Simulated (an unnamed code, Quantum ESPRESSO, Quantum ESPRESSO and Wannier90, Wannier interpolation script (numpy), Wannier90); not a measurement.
**Spin Hall response of PtAu**

Aim: the intrinsic spin Hall conductivity of PtAu and its change with filling.

Program: Quantum ESPRESSO and Wannier90. Level of theory: PBE, plane waves, spinors with spin–orbit coupling; Wannier interpolation. Results are calculated unless marked as measured.

**1. The structure**

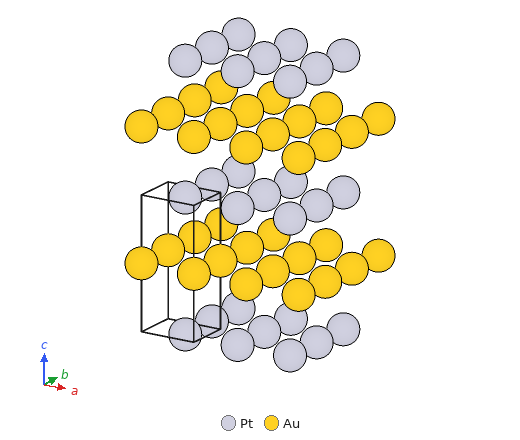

Start, viewed slightly off an axis; platinum light grey, gold yellow. 3×3×2 cells are drawn. Some periodic images of atoms are drawn too.

The cell is taken from the Materials Project. The cell comes from a database of computed structures and need not be a phase that has been made.

**2. SCF on spinors**

A spin Hall current needs spin–orbit coupling here, so the states are spinors from the start. The run fixes the density and the energy scale for the windows of the Wannier step.

Contents of scf.in:

```
&control
  calculation = 'scf', prefix = 'w', outdir = './tmp', pseudo_dir = './pseudo'
/
&system
  ibrav = 0, nat = 2, ntyp = 2
  ecutwfc = 71
  occupations = 'smearing', smearing = 'mp', degauss = 0.009996
  nbnd = 55
  noncolin = .true., lspinorb = .true.
/
&electrons
  conv_thr = 1e-09, mixing_beta = 0.4, mixing_mode = 'plain', electron_maxstep = 100
/
CELL_PARAMETERS angstrom
 2.79913562 0.00000000 0.00000000
 -1.39956781 2.42412256 0.00000000
 0.00000000 0.00000000 4.83734269
ATOMIC_SPECIES
 Pt 1.0 Pt.upf
 Au 1.0 Au.upf
ATOMIC_POSITIONS crystal
 Pt 0.66666667 0.33333333 0.00000000
 Au 0.00000000 0.00000000 0.50000000
K_POINTS automatic
 6 6 4 0 0 0
```

Command:

```sh
OMP_NUM_THREADS=1 mpirun -n 2 pw.x -nk 2 -in scf.in > scf.out
```

What it wrote:

```text
[excerpt: banner, timings and solver notes left out]
Program PWSCF v.7.5 starts
     bravais-lattice index     =            0
     lattice parameter (alat)  =       5.2896  a.u.
     unit-cell volume          =     221.5042 (a.u.)^3
     number of atoms/cell      =            2
     number of atomic types    =            2
     number of electrons       =        37.00
     number of Kohn-Sham states=           55
     kinetic-energy cutoff     =      71.0000  Ry
     charge density cutoff     =     284.0000  Ry
     scf convergence threshold =      1.0E-09
     mixing beta               =       0.4000
     number of iterations used =            8  plain     mixing
     Exchange-correlation= PBE
                           (   1   4   3   4   0   0   0)
     Non magnetic calculation with spin-orbit
     celldm(1)=   5.289600  celldm(2)=   0.000000  celldm(3)=   0.000000
     celldm(4)=   0.000000  celldm(5)=   0.000000  celldm(6)=   0.000000
     crystal axes: (cart. coord. in units of alat)
               a(1) = (   1.000000   0.000000   0.000000 )
               a(2) = (  -0.500000   0.866025   0.000000 )
               a(3) = (   0.000000   0.000000   1.728156 )
     reciprocal axes: (cart. coord. in units 2 pi/alat)
               b(1) = (  1.000000  0.577350 -0.000000 )
               b(2) = (  0.000000  1.154701  0.000000 )
               b(3) = (  0.000000 -0.000000  0.578652 )
     PseudoPot. # 1 for Pt read from file:
     ./pseudo/Pt.upf
     Pseudo is Norm-conserving + core correction, Zval = 18.0
     Generated using ONCVPSP code by D. R. Hamann
     PseudoPot. # 2 for Au read from file:
     ./pseudo/Au.upf
     Pseudo is Norm-conserving + core correction, Zval = 19.0
     Generated using ONCVPSP code by D. R. Hamann
     atomic species   valence    mass     pseudopotential
     Pt               18.00     1.00000     Pt( 1.00)
     Au               19.00     1.00000     Au( 1.00)
     12 Sym. Ops. (no inversion) found
   Cartesian axes
     site n.     atom                  positions (alat units)
         1        Pt     tau(   1) = (   0.5000000   0.2886751   0.0000000  )
         2        Au     tau(   2) = (   0.0000000   0.0000000   0.8640779  )
     number of k points=    21  Methfessel-Paxton smearing, width (Ry)=  0.0100
                       cart. coord. in units 2pi/alat
        k(    1) = (   0.0000000   0.0000000   0.0000000), wk =   0.0069444
        k(    2) = (   0.0000000   0.0000000   0.1446629), wk =   0.0138889
[... cut ...]
   -31.2029 -31.2020 -31.1109 -31.1107 -27.1421 -27.1403 -26.9198 -26.9192
    15.2990  15.4014  15.8594  15.8976  15.9423  16.1584  16.2189  16.6161
    16.6638  17.0278  17.4850  17.7046  18.5932  18.6156  19.4227  19.6732
    19.9448  20.0106  20.1595  20.4027  24.5941  24.6567  25.1521  25.2538
    26.1359  26.3743  31.2834  31.5139  31.6068  31.6775  32.4237  32.9204
    33.2290  33.2730  33.4895  33.6464  35.5000  35.5116  43.8892
          k = 0.3333 0.5774 0.1447 (  2247 PWs)   bands (ev):
   -83.9336 -83.9336 -76.6350 -76.6350 -47.6377 -47.6375 -41.9506 -41.9504
   -31.2034 -31.2019 -31.1112 -31.1107 -27.1410 -27.1401 -26.9191 -26.9179
    15.4946  15.5138  15.5203  15.8912  16.0284  16.0857  16.1858  16.6584
    16.8047  16.8146  17.5507  17.7827  18.3985  18.4358  19.3256  19.4352
    19.8660  19.9236  20.4819  20.5452  25.2007  25.2011  25.4905  25.6157
    27.0222  27.2640  28.9947  29.3796  29.4141  29.7725  30.9680  31.1037
    35.7230  35.8418  36.1105  36.2631  37.0105  37.0327  42.6544
          k = 0.3333 0.5774-0.2893 (  2238 PWs)   bands (ev):
   -83.9336 -83.9336 -76.6350 -76.6350 -47.6377 -47.6375 -41.9506 -41.9503
   -31.2037 -31.2020 -31.1116 -31.1105 -27.1401 -27.1397 -26.9189 -26.9172
    15.3002  15.5925  15.6880  15.9073  15.9138  16.2063  16.2647  16.5746
    16.7233  16.9965  17.4385  18.0123  18.1028  18.2590  18.9309  18.9815
    19.8863  20.1282  20.6902  20.8797  26.3415  26.5486  26.6988  26.7386
    27.1364  27.2505  27.2513  27.3563  28.5057  28.9628  29.2207  29.6595
    37.6851  37.8448  38.0965  38.1094  39.6092  39.6902  39.8819
     the Fermi energy is    21.0422 ev
!    total energy              =    -557.03415893 Ry
     estimated scf accuracy    <          7.4E-10 Ry
     smearing contrib. (-TS)   =      -0.00004156 Ry
     internal energy E=F+TS    =    -557.03411737 Ry
     The total energy is F=E-TS. E is the sum of the following terms:
     one-electron contribution =    -138.83842278 Ry
     hartree contribution      =      91.77339183 Ry
     xc contribution           =     -98.38929473 Ry
     ewald contribution        =    -411.57979169 Ry
     convergence has been achieved in   9 iterations
     XML data file, charge density, pseudopotentials, collected wavefunctions
     Called by init_run:
     Called by electrons:
     Called by c_bands:
     Called by *egterg:
     Called by h_psi:
                                        0.00s GPU  (     366 calls)
     General routines
     Parallel routines
=------------------------------------------------------------------------------=
   JOB DONE.
=------------------------------------------------------------------------------=
=------------------------------------------------------------------------------=
   JOB DONE.
=------------------------------------------------------------------------------=
```

Run time: 37 s. Hardware: 2 MPI ranks of Arm Neoverse V2, shared host; 74 s of CPU time.

Read from the output:

```
Fermi energy : 21.04 eV
```

The run, held to time reversal, converged; its Fermi energy lies at 21.04 eV on this program's zero.

**3. Reference path**

A path that lies mostly off the mesh serves as the test of the interpolation.

Contents of bands.in:

```
&control
  calculation = 'bands', prefix = 'w', outdir = './tmp', pseudo_dir = './pseudo', verbosity = 'low'
/
&system
  ibrav = 0, nat = 2, ntyp = 2
  ecutwfc = 71
  occupations = 'smearing', smearing = 'mp', degauss = 0.009996
  nbnd = 55
  noncolin = .true., lspinorb = .true.
/
&electrons
  conv_thr = 1e-09, mixing_beta = 0.4, mixing_mode = 'plain', electron_maxstep = 100, diago_full_acc = .true.
/
CELL_PARAMETERS angstrom
 2.79913562 0.00000000 0.00000000
 -1.39956781 2.42412256 0.00000000
 0.00000000 0.00000000 4.83734269
ATOMIC_SPECIES
 Pt 1.0 Pt.upf
 Au 1.0 Au.upf
ATOMIC_POSITIONS crystal
 Pt 0.66666667 0.33333333 0.00000000
 Au 0.00000000 0.00000000 0.50000000
K_POINTS crystal_b
6
 0.00000000 0.00000000 0.00000000 10
 0.50000000 -0.00000000 0.00000000 10
 0.33333333 0.33333333 0.00000000 10
 0.00000000 0.00000000 0.00000000 10
 0.00000000 0.00000000 0.50000000 10
 0.50000000 -0.00000000 0.50000000 10
```

Command:

```sh
OMP_NUM_THREADS=1 mpirun -n 2 pw.x -nk 2 -in bands.in > bands.out
```

What it wrote:

```text
[excerpt: banner, timings and solver notes left out]
[banner, memory and clock lines left out]
     bravais-lattice index     =            0
     lattice parameter (alat)  =       5.2896  a.u.
     unit-cell volume          =     221.5042 (a.u.)^3
     number of atoms/cell      =            2
     number of atomic types    =            2
     number of electrons       =        37.00
     number of Kohn-Sham states=           55
     kinetic-energy cutoff     =      71.0000  Ry
     charge density cutoff     =     284.0000  Ry
     Exchange-correlation= PBE
[...]
-83.9355 -83.9355 -76.6371 -76.6371 -47.6326 -47.6326 -41.9424 -41.9424
   -31.2197 -31.2197 -31.0639 -31.0639 -27.1419 -27.1419 -26.8743 -26.8743
    14.2705  14.2705  14.5963  14.5963  15.5744  15.5744  15.9781  15.9781
    18.0297  18.0297  19.3220  19.3220  19.4915  19.4915  19.9246  19.9246
    20.4456  20.4456  21.7006  21.7006  22.1404  22.1404  22.6366  22.6366
    26.2590  26.2590  27.2159  27.2159  34.4560  34.4560  34.6449  34.6449
    36.0865  36.0865  36.4455  36.4455  39.2989  39.2989  39.5005
     XML data file, pseudopotentials, collected wavefunctions
                                        0.00s GPU  (    1261 calls)
                                        0.00s GPU  (    1261 calls)
```

Run time: 68 s. Hardware: 2 MPI ranks; 2.3 min of CPU time.

**4. Non-self-consistent run**

This interface needs every point of a uniform mesh, without symmetry, and many empty states for the outer window.

Contents of nscf.in:

```
&control
  calculation = 'nscf', prefix = 'w', outdir = './tmp', pseudo_dir = './pseudo', verbosity = 'low'
/
&system
  ibrav = 0, nat = 2, ntyp = 2
  ecutwfc = 71
  occupations = 'smearing', smearing = 'mp', degauss = 0.009996
  nbnd = 90
  noncolin = .true., lspinorb = .true.
  nosym = .true., noinv = .true.
/
&electrons
  conv_thr = 1e-09, mixing_beta = 0.4, mixing_mode = 'plain', electron_maxstep = 100, diago_full_acc = .true.
/
CELL_PARAMETERS angstrom
 2.79913562 0.00000000 0.00000000
 -1.39956781 2.42412256 0.00000000
 0.00000000 0.00000000 4.83734269
ATOMIC_SPECIES
 Pt 1.0 Pt.upf
 Au 1.0 Au.upf
ATOMIC_POSITIONS crystal
 Pt 0.66666667 0.33333333 0.00000000
 Au 0.00000000 0.00000000 0.50000000
K_POINTS crystal
108
 0.0000000000 0.0000000000 0.0000000000 0.00925926
 0.0000000000 0.0000000000 0.3333333333 0.00925926
 0.0000000000 0.0000000000 0.6666666667 0.00925926
 ... (the rest of the uniform mesh)
```

Command:

```sh
OMP_NUM_THREADS=1 mpirun -n 2 pw.x -nk 2 -in nscf.in > nscf.out
```

What it wrote:

```text
[excerpt: banner, timings and solver notes left out]
[banner, memory and clock lines left out]
     bravais-lattice index     =            0
     lattice parameter (alat)  =       5.2896  a.u.
     unit-cell volume          =     221.5042 (a.u.)^3
     number of atoms/cell      =            2
     number of atomic types    =            2
     number of electrons       =        37.00
     number of Kohn-Sham states=           90
     kinetic-energy cutoff     =      71.0000  Ry
     charge density cutoff     =     284.0000  Ry
[...]
Dense  grid:    17851 G-vectors     FFT dimensions: (  30,  30,  50)
     The potential is recalculated from file :
     ./tmp/w.save/charge-density
     Starting wfcs are   40 randomized atomic wfcs +   50 random wfcs
     Band Structure Calculation
     End of band structure calculation
     Number of k-points >= 100: set verbosity='high' to print the bands.
     the Fermi energy is    21.1824 ev
     (compare with:    21.0422 eV, computed in scf)
     XML data file, pseudopotentials, collected wavefunctions
                                        0.00s GPU  (    2272 calls)
                                        0.00s GPU  (    2272 calls)
```

Run time: 5.3 min. Hardware: 2 MPI ranks.

**5. Overlaps, projections and spin matrices**

Overlaps between neighbouring points give spreads and the position operator; the spin matrices serve the spin current.

Contents of pw2wan.in:

```
&inputpp
  outdir = './tmp', prefix = 'w', seedname = 'w'
  write_mmn = .true., write_amn = .true., write_spn = .true., spn_formatted = .true.
/
```

Command:

```sh
OMP_NUM_THREADS=1 mpirun -n 2 pw2wannier90.x -in pw2wan.in > pw2wannier90.out
```

What it wrote:

```text
[excerpt: banner, timings and solver notes left out]
[banner, memory and clock lines left out]
     Reading nscf_save data
     ./tmp/w.save/
     IMPORTANT: XC functional enforced from input :
     Exchange-correlation= PBE
                           (   1   4   3   4   0   0   0)
     Any further DFT definition will be discarded
     Please, verify this is what you really want
     Reading collected, re-writing distributed wavefunctions
      Spin CASE ( non-collinear )
  Wannier mode is: standalone
  -----------------
  *** Reading nnkp
  -----------------
[...]
0.500005    0.288672    0.000000  1  1  1    1.000000
[... cut ...]
  *** Compute  A projections
  Number of local k points =      108
  AMN calculated
  ---------------
  *** Compute  M
  ---------------
  Number of local k points =      108
  MMN calculated
  ------------------
  *** Compute  Spin
  ------------------
  Number of local k points =      108
  SPIN calculated
  *** Orbital terms are not computed
  *** SHC terms are not computed
  ----------------
  *** Write bands
  ----------------
  *** Plot info is not printed
  *** Parity info is not printed
  ------------
  *** Stop pp
  ------------
     Internal routines:
     Internal routines:
```

The job ended after 60 s (2 MPI ranks).

**6. Subspace and localisation**

Wannier90 first disentangles the subspace, then fixes the gauge.

Contents of w.win:

```
num_wann = 36
num_bands = 74
exclude_bands = 1-16
dis_win_max = 61.47
dis_froz_max = 24.04
dis_num_iter = 200
dis_conv_tol = 1e-7
dis_mix_ratio = 0.8
num_iter = 200
conv_tol = 1e-6
conv_window = 4
num_print_cycles = 50
guiding_centres = true
spinors = true
spn_formatted = true
write_u_matrices = true
begin projections
f=0.666667,0.333333,0.000000:s;p;d
f=0.000000,0.000000,0.500000:s;p;d
end projections
begin unit_cell_cart
ang
 2.79913562 0.00000000 0.00000000
 -1.39956781 2.42412256 0.00000000
 0.00000000 0.00000000 4.83734269
end unit_cell_cart
begin atoms_frac
Pt 0.66666667 0.33333333 0.00000000
Au 0.00000000 0.00000000 0.50000000
end atoms_frac
mp_grid = 6 6 3
begin kpoints
 0.0000000000 0.0000000000 0.0000000000
 0.0000000000 0.0000000000 0.3333333333
 0.0000000000 0.0000000000 0.6666666667
 ... (the rest of the uniform mesh)
end kpoints
```

Command:

```sh
OMP_NUM_THREADS=1 mpirun -n 2 wannier90.x w > wannier90.out
```

What it wrote:

```text
[excerpt: banners, tables of k-points and intermediate centres left out]
                                    SYSTEM
                                    ------
                              Lattice Vectors (Ang)
                    a_1     2.799136   0.000000   0.000000
                    a_2    -1.399568   2.424123   0.000000
                    a_3     0.000000   0.000000   4.837343
                   Unit Cell Volume:      32.82354  (Ang^3)
                        Reciprocal-Space Vectors (Ang^-1)
                    b_1     2.244688   1.295971  -0.000000
                    b_2     0.000000   2.591942   0.000000
                    b_3     0.000000  -0.000000   1.298892
 *----------------------------------------------------------------------------*
 |   Site       Fractional Coordinate          Cartesian Coordinate (Ang)     |
 +----------------------------------------------------------------------------+
 | pt   1   0.66667   0.33333   0.00000   |    1.39957   0.80804   0.00000    |
 | au   1   0.00000   0.00000   0.50000   |    0.00000   0.00000   2.41867    |
 *----------------------------------------------------------------------------*
                                ------------
                                K-POINT GRID
                                ------------
             Grid size =  6 x  6 x  3      Total points =  108
 *---------------------------------- MAIN ------------------------------------*
 |  Number of Wannier Functions               :                36             |
 |  Number of Objective Wannier Functions     :                36             |
 |  Number of input Bloch states              :                74             |
[... cut ...]
  WF centre and spread    4  (  1.349114,  1.205777,  0.542800 )     1.07369996
  WF centre and spread    5  (  2.063103,  1.018826, -0.198131 )     1.12896595
  WF centre and spread    6  (  2.062849,  1.018799, -0.199501 )     1.12872846
  WF centre and spread    7  (  1.434808,  0.218311, -0.374984 )     1.07135458
  WF centre and spread    8  (  1.434313,  0.218530, -0.375886 )     1.07139520
  WF centre and spread    9  (  1.373858,  0.836111, -0.333496 )     0.94877105
  WF centre and spread   10  (  1.373602,  0.835886, -0.331355 )     0.94780258
  WF centre and spread   11  (  1.466773,  0.833970,  0.149985 )     0.90039624
  WF centre and spread   12  (  1.468663,  0.834285,  0.150731 )     0.90093846
  WF centre and spread   13  (  1.437177,  0.325458,  0.512404 )     1.06707696
  WF centre and spread   14  (  1.437141,  0.325085,  0.512291 )     1.06718567
  WF centre and spread   15  (  0.751549,  0.790984, -0.060958 )     1.11632296
  WF centre and spread   16  (  0.751885,  0.790912, -0.060673 )     1.11616965
  WF centre and spread   17  (  1.455478,  0.735373,  0.000131 )     0.82520515
  WF centre and spread   18  (  1.455629,  0.735369,  0.000099 )     0.82522690
  WF centre and spread   19  ( -0.143845, -0.495342,  2.626372 )     0.99441549
  WF centre and spread   20  ( -0.143198, -0.495867,  2.626983 )     0.99472123
  WF centre and spread   21  ( -0.042831, -0.375412,  1.911534 )     1.02480763
  WF centre and spread   22  ( -0.042943, -0.375561,  1.911386 )     1.02498801
  WF centre and spread   23  (  0.656031, -0.218909,  2.566205 )     1.08087821
  WF centre and spread   24  (  0.656381, -0.217451,  2.566274 )     1.08100198
  WF centre and spread   25  (  0.029191,  0.582051,  2.747473 )     1.02352903
  WF centre and spread   26  (  0.029747,  0.581812,  2.748134 )     1.02362022
  WF centre and spread   27  ( -0.022792, -0.029134,  2.793688 )     0.91804724
  WF centre and spread   28  ( -0.022961, -0.029073,  2.792406 )     0.91740890
  WF centre and spread   29  (  0.041621, -0.019783,  2.325302 )     0.79683186
  WF centre and spread   30  (  0.041879, -0.019789,  2.325116 )     0.79694165
  WF centre and spread   31  (  0.047216,  0.448568,  1.929949 )     1.02106911
  WF centre and spread   32  (  0.047541,  0.448841,  1.930024 )     1.02125537
  WF centre and spread   33  ( -0.639309,  0.030019,  2.444508 )     1.06314861
  WF centre and spread   34  ( -0.639567,  0.029928,  2.444713 )     1.06335529
  WF centre and spread   35  (  0.073685,  0.076981,  2.417678 )     0.77904833
  WF centre and spread   36  (  0.072102,  0.076208,  2.417650 )     0.77831395
  Sum of centres and spreads ( 25.187478, 14.544635, 43.539003 )    35.76009818
         Spreads (Ang^2)       Omega I      =    27.996079437
        ================       Omega D      =     0.011720125
                               Omega OD     =     7.752298656
    Final Spread (Ang^2)       Omega Total  =    35.760098219
 Writing checkpoint file w.chk... done
 *---------------------------------------------------------------------------*
 |                               PLOTTING                                    |
 *---------------------------------------------------------------------------*
 *===========================================================================*
 *===========================================================================*
 All done: wannier90 exiting
```

Numbers from this step:

| Item | Value |
| --- | --- |
| gauge-invariant spread | 28.00 Å² |
| diagonal spread | 0.01172 Å² |
| off-diagonal spread | 7.752 Å² |
| total spread | 35.76 Å² |

(Continued in part 2 of 3.)

[Logs and program files are shortened in this print: banners, set-up blocks, solver, clock and traceback lines can be left out without a mark of their own.]

[Logs are printed without paths, hosts, clocks, repeated set-up lines and the standing remarks that a program may print on its own settings, such as how far it seeks lower states.]

[Hosts, paths, dates, database ids (printed as entryN), source tags and the programs' standing remarks are cut or masked in the printed files.]

[Where a cell is said to come from a database of computed structures, the database is the Materials Project.]

[Lattice constants of own cells that a recipe calls measured were typed without a cited source.]
